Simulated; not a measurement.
# Neighbours in Os, shell by shell

Os, cubic, space group Fm3̄m (No. 225), a = 3.820 Å. This is the relaxed structure, by PBEsol.

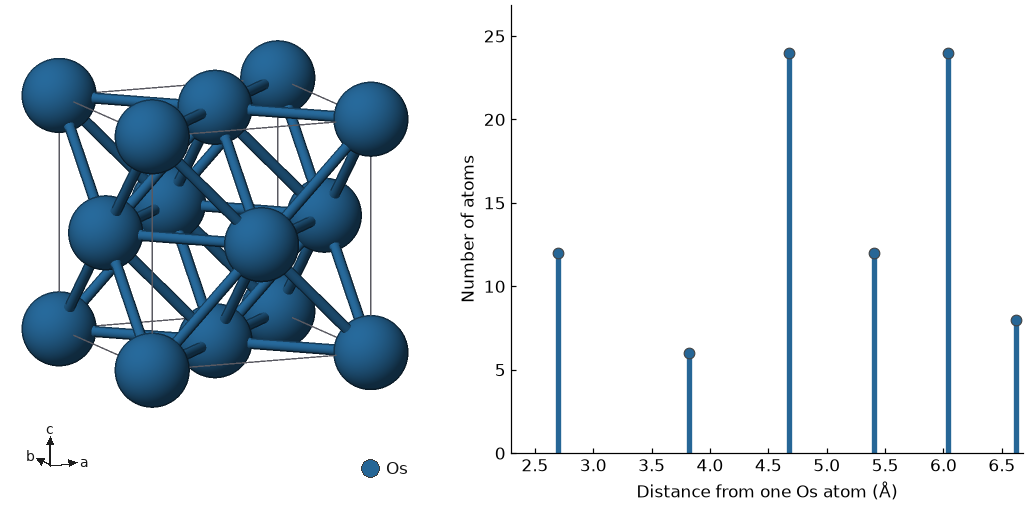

Counting outward from one Os, the atoms come in shells: 12 Os at 2.70 Å, 6 Os at 3.82 Å, 24 Os at 4.68 Å and 12 Os at 5.40 Å. Twelve nearest neighbours, six at √2 and 24 at √3 times their distance mark a face-centred cubic lattice. These are the distances at which a pair distribution function of the crystal peaks.

```
distance (Å)  element  atoms
       2.701       Os     12
       3.820       Os      6
       4.679       Os     24
       5.403       Os     12
       6.041       Os     24
       6.617       Os      8
```

Os normally takes another structure (P6₃/mmc).

The underlying crystal structure is not the ambient form of Os, or its cell was measured under non-ambient conditions.

Measured cost: 2.2 s on 4 threads of Intel Xeon at 2.80GHz (Skylake/Cascade Lake), shared host (cell relaxation, PBEsol, Os, 1 atom, k-mesh 18×18×18, cutoff 420 eV).
